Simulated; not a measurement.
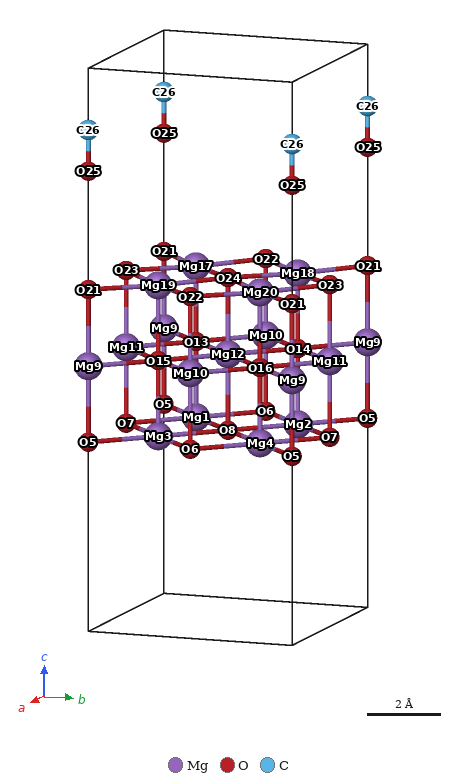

**Figure 1.** The input geometry of the first run (ball-and-stick view of the cell of the calculation, with the vacuum cut short, seen slightly off an axis; atoms are numbered from 1 in the order of the input). An atom can appear more than once, as a periodic image.

## What a change does: single-point calculation on Mg$_{12}$CO$_{13}$

System: Mg$_{12}$CO$_{13}$ (slab, 26 atoms in the cell).
Method of the first run: DFT PBE+D3(BJ), scalar-relativistic, plane waves, PAW, PAW set soft_1, no spin polarisation.

The structure derives from an entry of the Crystallography Open Database. Text and figures count atoms from 1; the logs count them from 0 in places.

## Input file, the first run
```yaml
crystal:
  lattice:
    - [5.9515779672, 0.0, 0.0]
    - [0.0, 5.9515779672, 0.0]
    - [0.0, 0.0, 23.3087017638]
  atoms:
    - { symbol: Mg, position: [0.25, 0.25, 0.1716097293] }
    - { symbol: Mg, position: [0.25, 0.75, 0.1716097293] }
    - { symbol: Mg, position: [0.75, 0.25, 0.1716097293] }
    - { symbol: Mg, position: [0.75, 0.75, 0.1716097293] }
    - { symbol: O, position: [0.0, 0.0, 0.1716097293] }
    - { symbol: O, position: [0.0, 0.5, 0.1716097293] }
    - { symbol: O, position: [0.5, 0.0, 0.1716097293] }
    - { symbol: O, position: [0.5, 0.5, 0.1716097293] }
    - { symbol: Mg, position: [0.0, 0.0, 0.2626118288] }
    - { symbol: Mg, position: [0.0, 0.5, 0.2626118288] }
    - { symbol: Mg, position: [0.5, 0.0, 0.2626118288] }
    - { symbol: Mg, position: [0.5, 0.5, 0.2626118288] }
    - { symbol: O, position: [0.25, 0.25, 0.2621885479] }
    - { symbol: O, position: [0.25, 0.75, 0.2621885479] }
    - { symbol: O, position: [0.75, 0.25, 0.2621885479] }
    - { symbol: O, position: [0.75, 0.75, 0.2621885479] }
    - { symbol: Mg, position: [0.25, 0.25, 0.3520830093] }
    - { symbol: Mg, position: [0.25, 0.75, 0.3520830093] }
    - { symbol: Mg, position: [0.75, 0.25, 0.3520830093] }
    - { symbol: Mg, position: [0.75, 0.75, 0.3520830093] }
    - { symbol: O, position: [0.0, 0.0, 0.3543183935] }
    - { symbol: O, position: [0.0, 0.5, 0.3543183935] }
    - { symbol: O, position: [0.5, 0.0, 0.3543183935] }
    - { symbol: O, position: [0.5, 0.5, 0.3543183935] }
    - { symbol: O, position: [0.0, 0.0, 0.4958964202] }
    - { symbol: C, position: [0.0, 0.0, 0.5452342174] }
basis:
  ecutwfc: 420
kpoints:
  mp_grid: { grid: [5, 5, 1] }
hamiltonian:
  xc: pbe
  pseudopotentials: { kind: paw, paw: { folder: soft_1 } }
  dispersion: d3bj
scf:
  occupations: { method: gaussian, width: 0.05 }
output:
  forces: true
  eigenvalues: true
efield:
  axis: 3
  dipole_correction: true
  ramp_width: 0.04
```

Launched with:
```bash
dft run input.yaml --threads 4 --pin off --max-ram 12288MiB --backend cpu --events-out ev --progress --plain --runs-dir out
```

Hardware: 4 threads of Intel Xeon @ 2.50GHz (Skylake/Cascade Lake), 32 GiB of memory available, shared host.

## Output, shortened to warnings, some set-up lines, iterations and results (the first run)
```
Basis set: ecut = 420 eV, 16045 PW (Γ), exchange–correlation on 80×80×320 points (8 copies of the dense FFT grid, shifted against one another)
Symmetry: 8 space group operations
k-points: 6 of 25
[...]
SCF iter   1: F=—  HF=-30772.290569 eV  |F-HF|=—  |Δ(HF+E_count)|=         —  Δρ=9.38e-2  dr2=8.30e1  ethr=3.10e-3  p=-0.000 e·Å  D=-5.06e-6 V/Å  ΔV_dip=0.00 eV  …
SCF iter   2: F=—  HF=-30749.584772 eV  |F-HF|=—  |Δ(HF+E_count)|=    2.27e1  Δρ=4.91e-2  dr2=9.26e0  ethr=3.10e-3  p=-0.039 e·Å  D=-8.58e-3 V/Å  ΔV_dip=0.20 eV  …
SCF iter   3: F=—  HF=-30747.543057 eV  |F-HF|=—  |Δ(HF+E_count)|=    2.04e0  Δρ=1.51e-2  dr2=1.60e0  ethr=3.10e-3  p=-0.126 e·Å  D=-2.76e-2 V/Å  ΔV_dip=0.64 eV  …
SCF iter   4: F=—  HF=-30747.638763 eV  |F-HF|=—  |Δ(HF+E_count)|=   9.57e-2  Δρ=1.53e-2  dr2=1.86e0  ethr=7.94e-4  p=-0.019 e·Å  D=-4.11e-3 V/Å  ΔV_dip=0.10 eV  …
SCF iter   5: F=—  HF=-30747.302185 eV  |F-HF|=—  |Δ(HF+E_count)|=   3.37e-1  Δρ=2.03e-3  dr2=3.65e-2  ethr=7.94e-4  p=-0.130 e·Å  D=-2.84e-2 V/Å  ΔV_dip=0.66 eV  …
SCF iter   6: F=—  HF=-30747.298459 eV  |F-HF|=—  |Δ(HF+E_count)|=   3.73e-3  Δρ=1.15e-3  dr2=8.38e-3  ethr=1.81e-5  p=-0.111 e·Å  D=-2.43e-2 V/Å  ΔV_dip=0.57 eV  …
SCF iter   7: F=—  HF=-30747.298365 eV  |F-HF|=—  |Δ(HF+E_count)|=   9.37e-5  Δρ=3.42e-4  dr2=1.23e-3  ethr=4.15e-6  p=-0.113 e·Å  D=-2.47e-2 V/Å  ΔV_dip=0.58 eV  …
SCF iter   8: F=—  HF=-30747.298536 eV  |F-HF|=—  |Δ(HF+E_count)|=   1.71e-4  Δρ=1.34e-4  dr2=9.09e-5  ethr=6.08e-7  p=-0.115 e·Å  D=-2.51e-2 V/Å  ΔV_dip=0.59 eV  …
SCF iter   9: F=—  HF=-30747.298681 eV  |F-HF|=—  |Δ(HF+E_count)|=   1.44e-4  Δρ=2.59e-5  dr2=3.42e-6  ethr=4.50e-8  p=-0.114 e·Å  D=-2.49e-2 V/Å  ΔV_dip=0.58 eV  …
SCF iter  10: F=—  HF=-30747.298683 eV  |F-HF|=—  |Δ(HF+E_count)|=   2.19e-6  Δρ=9.50e-6  dr2=5.86e-7  ethr=1.69e-9  p=-0.114 e·Å  D=-2.49e-2 V/Å  ΔV_dip=0.58 eV  …
SCF iter  11: F=-30747.298683 eV  HF=-30747.298683 eV  |F-HF|=1.83e-8  |Δ(HF+E_count)|=   7.20e-9  Δρ=3.39e-6  dr2=7.02e-8  ethr=4.95e-11  p=-0.114 e·Å  D=-2.49e-2 V/Å  …
SCF 1 converged in 11 iterations: F = -30747.298683 eV  dr2 = 7.02e-8
SCF converged after 11 iterations
Free energy (F): -30747.298683 eV
Harris-Foulkes:  -30747.298683 eV  (|F-HF|=1.83e-8)
Internal energy: -30747.298683 eV  (E = F + TS)
E sigma→0 (E₀):  -30747.298683 eV
Fermi energy:    0.164713 eV
Dipole field:    D = -0.024914 V/Å  (p = -0.113674 e·Å, saw-weighted, corrected)
Work function:   Φ+ = 3.9542 eV   Φ− = 3.3735 eV
Levels:          The Fermi level and band energies are counted from a zero that moves with the ramp; work functions are not
--- Per-component energies (eV) ---
  E_band       = -5427.913928
  E_kinetic    = 3142.858508
  E_local      = -218591.914784  (includes V_loc(G=0)·N_el)
  E_nonlocal   = 3041.263600
  E_hartree    = 104875.805505
  E_xc         = -1312.852345
  E_vxc        = -1677.820276  (∫ρ·V_xc dr)
  E_paw        = -5822.984112  (= ΣΔE_a)
  E_vpaw       = -1084.117052  (= ΣTr[D̂ρ^β])
  E_aug_tail   = 0.009068  (compensation charges beyond the density's cutoff)
  E_efield     = 0.001416  (sawtooth field / dipole correction)
  E_vefield    = -9.798365  (∫n·V_field dr)
  E_ewald      = 83925.343525
  E_disp       = -4.829063  (pairwise vdW)
  E_smearing   = -0.000000  (= −TS)
  E_closure    = -0.000000  (closes the sum)
  Σ components = -30747.298683   (vs F -30747.298683, Δ=0.00e0)
--- Forces (eV/Å), atoms counted from 1 ---
  atom   1  Mg     0.00021998     0.00021998     0.42164403
  atom   2  Mg     0.00021998    -0.00021998     0.42164403
  atom   3  Mg    -0.00021998     0.00021998     0.42164403
  atom   4  Mg    -0.00021998    -0.00021998     0.42164403
  atom   5  O      0.00000000     0.00000000    -0.46995223
  atom   6  O     -0.00000000     0.00000000    -0.46942564
  atom   7  O     -0.00000000     0.00000000    -0.46942564
  atom   8  O      0.00000000     0.00000000    -0.47039053
  atom   9  Mg     0.00000000     0.00000000     0.00447399
  atom  10  Mg     0.00000000     0.00000000    -0.01798160
  atom  11  Mg     0.00000000     0.00000000    -0.01798160
  atom  12  Mg     0.00000000     0.00000000    -0.02397622
  atom  13  O      0.00562968     0.00562968     0.02019493
  atom  14  O      0.00562968    -0.00562968     0.02019493
  atom  15  O     -0.00562968     0.00562968     0.02019493
  atom  16  O     -0.00562968    -0.00562968     0.02019493
  atom  17  Mg    -0.02148281    -0.02148281     0.02733335
  atom  18  Mg    -0.02148281     0.02148281     0.02733335
  atom  19  Mg     0.02148281    -0.02148281     0.02733335
  atom  20  Mg     0.02148281     0.02148281     0.02733335
  atom  21  O     -0.00000000     0.00000000    -0.05980023
  atom  22  O      0.00000000     0.00000000     0.03427282
  atom  23  O     -0.00000000     0.00000000     0.03427282
  atom  24  O     -0.00000000     0.00000000     0.03796285
[...]
```

For the second run the input was changed thus:
```diff
-    - { symbol: O, position: [0.0, 0.0, 0.4958964202] }
-    - { symbol: C, position: [0.0, 0.0, 0.5452342174] }
+    - { symbol: O, position: [0.0833333333, 0.1666666667, 0.4958964202] }
+    - { symbol: C, position: [0.0833333333, 0.1666666667, 0.5452342174] }
```

Predict how the results change.

With the same functional and potentials, the second run lies 0.6 meV per atom lower. The gap on the mesh goes from 2.94 to 2.91 eV. The number of SCF iterations is the same. The irreducible k-points go from 6 to 13. On the same kind of shared host the second run took about 2.1 times as long.

## Output, shortened to warnings, some set-up lines, iterations and results (the second run)
```
Basis set: ecut = 420 eV, 16045 PW (Γ), exchange–correlation on 80×80×320 points (8 copies of the dense FFT grid, shifted against one another)
Symmetry: 1 space group operations
k-points: 13 of 25 (time reversal used)
[...]
SCF iter   1: F=—  HF=-30772.296246 eV  |F-HF|=—  |Δ(HF+E_count)|=         —  Δρ=9.38e-2  dr2=8.30e1  ethr=3.10e-3  p=-0.000 e·Å  D=-5.06e-6 V/Å  ΔV_dip=0.00 eV  …
SCF iter   2: F=—  HF=-30749.600128 eV  |F-HF|=—  |Δ(HF+E_count)|=    2.27e1  Δρ=4.91e-2  dr2=9.26e0  ethr=3.10e-3  p=-0.037 e·Å  D=-8.13e-3 V/Å  ΔV_dip=0.19 eV  …
SCF iter   3: F=—  HF=-30747.559337 eV  |F-HF|=—  |Δ(HF+E_count)|=    2.04e0  Δρ=1.52e-2  dr2=1.60e0  ethr=3.10e-3  p=-0.123 e·Å  D=-2.71e-2 V/Å  ΔV_dip=0.63 eV  …
SCF iter   4: F=—  HF=-30747.657530 eV  |F-HF|=—  |Δ(HF+E_count)|=   9.82e-2  Δρ=1.53e-2  dr2=1.87e0  ethr=7.94e-4  p=-0.014 e·Å  D=-3.09e-3 V/Å  ΔV_dip=0.07 eV  …
SCF iter   5: F=—  HF=-30747.318316 eV  |F-HF|=—  |Δ(HF+E_count)|=   3.39e-1  Δρ=2.03e-3  dr2=3.67e-2  ethr=7.94e-4  p=-0.125 e·Å  D=-2.74e-2 V/Å  ΔV_dip=0.64 eV  …
SCF iter   6: F=—  HF=-30747.314600 eV  |F-HF|=—  |Δ(HF+E_count)|=   3.72e-3  Δρ=1.16e-3  dr2=8.48e-3  ethr=1.82e-5  p=-0.107 e·Å  D=-2.35e-2 V/Å  ΔV_dip=0.55 eV  …
SCF iter   7: F=—  HF=-30747.314492 eV  |F-HF|=—  |Δ(HF+E_count)|=   1.08e-4  Δρ=3.42e-4  dr2=1.23e-3  ethr=4.20e-6  p=-0.109 e·Å  D=-2.39e-2 V/Å  ΔV_dip=0.56 eV  …
SCF iter   8: F=—  HF=-30747.314663 eV  |F-HF|=—  |Δ(HF+E_count)|=   1.71e-4  Δρ=1.35e-4  dr2=9.11e-5  ethr=6.10e-7  p=-0.111 e·Å  D=-2.43e-2 V/Å  ΔV_dip=0.57 eV  …
SCF iter   9: F=—  HF=-30747.314802 eV  |F-HF|=—  |Δ(HF+E_count)|=   1.39e-4  Δρ=2.54e-5  dr2=3.09e-6  ethr=4.51e-8  p=-0.110 e·Å  D=-2.41e-2 V/Å  ΔV_dip=0.56 eV  …
SCF iter  10: F=—  HF=-30747.314804 eV  |F-HF|=—  |Δ(HF+E_count)|=   2.23e-6  Δρ=7.99e-6  dr2=4.13e-7  ethr=1.53e-9  p=-0.110 e·Å  D=-2.41e-2 V/Å  ΔV_dip=0.56 eV  …
SCF iter  11: F=-30747.314804 eV  HF=-30747.314804 eV  |F-HF|=1.72e-8  |Δ(HF+E_count)|=   4.23e-8  Δρ=3.16e-6  dr2=6.09e-8  ethr=4.95e-11  p=-0.110 e·Å  D=-2.41e-2 V/Å  …
SCF 1 converged in 11 iterations: F = -30747.314804 eV  dr2 = 6.09e-8
SCF converged after 11 iterations
Free energy (F): -30747.314804 eV
Harris-Foulkes:  -30747.314804 eV  (|F-HF|=1.72e-8)
Internal energy: -30747.314804 eV  (E = F + TS)
E sigma→0 (E₀):  -30747.314804 eV
Fermi energy:    0.155420 eV
Dipole field:    D = -0.024114 V/Å  (p = -0.110024 e·Å, saw-weighted, corrected)
Work function:   Φ+ = 3.9506 eV   Φ− = 3.3885 eV
Levels:          The Fermi level and band energies are counted from a zero that moves with the ramp; work functions are not
--- Per-component energies (eV) ---
  E_band       = -5427.046093
  E_kinetic    = 3142.800408
  E_local      = -218592.965619  (includes V_loc(G=0)·N_el)
  E_nonlocal   = 3041.268500
  E_hartree    = 104876.625019
  E_xc         = -1312.831637
  E_vxc        = -1677.792674  (∫ρ·V_xc dr)
  E_paw        = -5822.992745  (= ΣΔE_a)
  E_vpaw       = -1084.130226  (= ΣTr[D̂ρ^β])
  E_aug_tail   = 0.009061  (compensation charges beyond the density's cutoff)
  E_efield     = 0.001327  (sawtooth field / dipole correction)
  E_vefield    = -9.483793  (∫n·V_field dr)
  E_ewald      = 83925.599502
  E_disp       = -4.828621  (pairwise vdW)
  E_smearing   = -0.000000  (= −TS)
  E_closure    = 0.000000  (closes the sum)
  Σ components = -30747.314804   (vs F -30747.314804, Δ=0.00e0)
--- Forces (eV/Å), atoms counted from 1 ---
  atom   1  Mg     0.00015919     0.00009840     0.42120226
  atom   2  Mg     0.00019664    -0.00011013     0.42174803
  atom   3  Mg    -0.00016779     0.00011065     0.42145774
  atom   4  Mg    -0.00021277    -0.00012752     0.42218944
  atom   5  O      0.00011278     0.00019990    -0.46979902
  atom   6  O      0.00012981    -0.00020661    -0.46958724
  atom   7  O     -0.00012329     0.00025726    -0.46966682
  atom   8  O     -0.00015971    -0.00029729    -0.47010558
  atom   9  Mg    -0.00118790    -0.00225773    -0.00264556
  atom  10  Mg    -0.00063900     0.00159353    -0.01337422
  atom  11  Mg     0.00072518    -0.00092660    -0.01779090
  atom  12  Mg     0.00054440     0.00090655    -0.02118848
  atom  13  O      0.00357151     0.00230722     0.02148271
  atom  14  O      0.00489904    -0.00267325     0.01979325
  atom  15  O     -0.00381288     0.00274678     0.02082274
  atom  16  O     -0.00539381    -0.00327535     0.01799592
  atom  17  Mg    -0.02424221    -0.01319121     0.06480436
  atom  18  Mg    -0.01674213     0.01131327     0.02265579
  atom  19  Mg     0.02104608    -0.01032298     0.03271314
  atom  20  Mg     0.01687112     0.01026169     0.01523189
  atom  21  O     -0.01029309    -0.01869968    -0.02118045
  atom  22  O     -0.00321213     0.00831305     0.02027273
  atom  23  O      0.00284561    -0.00201743     0.03150303
  atom  24  O      0.00140756     0.00140306     0.03483353
[...]
```

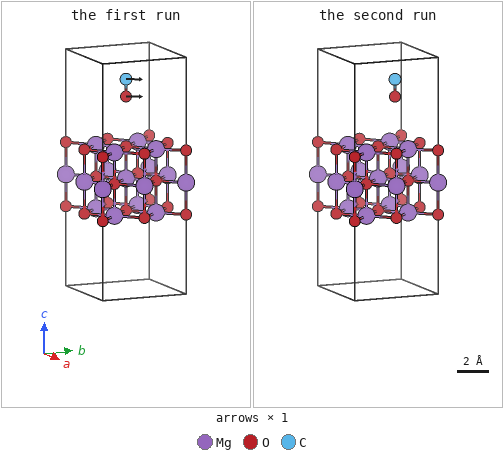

**Figure 2.** The two input geometries at one scale (ball-and-stick view of the cell of the calculation, with the vacuum cut short (origin shifted), seen slightly off an axis). The black arrows on the first give the shifts of the atoms relative to the cell, at true length. The largest moves, 1.11 Å, are those of O and C atoms. By element the largest moves are O 1.11 Å, C 1.11 Å. Mg stays in place. The lattice vectors keep their values.

## The two runs side by side

| quantity | the first run | the second run |
| --- | --- | --- |
| outcome | converged | converged |
| free energy per atom (eV) | −1182.5884 | −1182.5890 |
| gap on the mesh (eV) | 2.94 | 2.91 |
| work function (eV) | 3.95 | 3.95 |
| largest force (eV/Å) | 1.559 | 1.560 |
| SCF iterations | 11 | 11 |
| irreducible k-points | 6 | 13 |
| plane waves at Γ | 16045 | 16045 |
| wall time (shared host) | 19 s | 41 s |
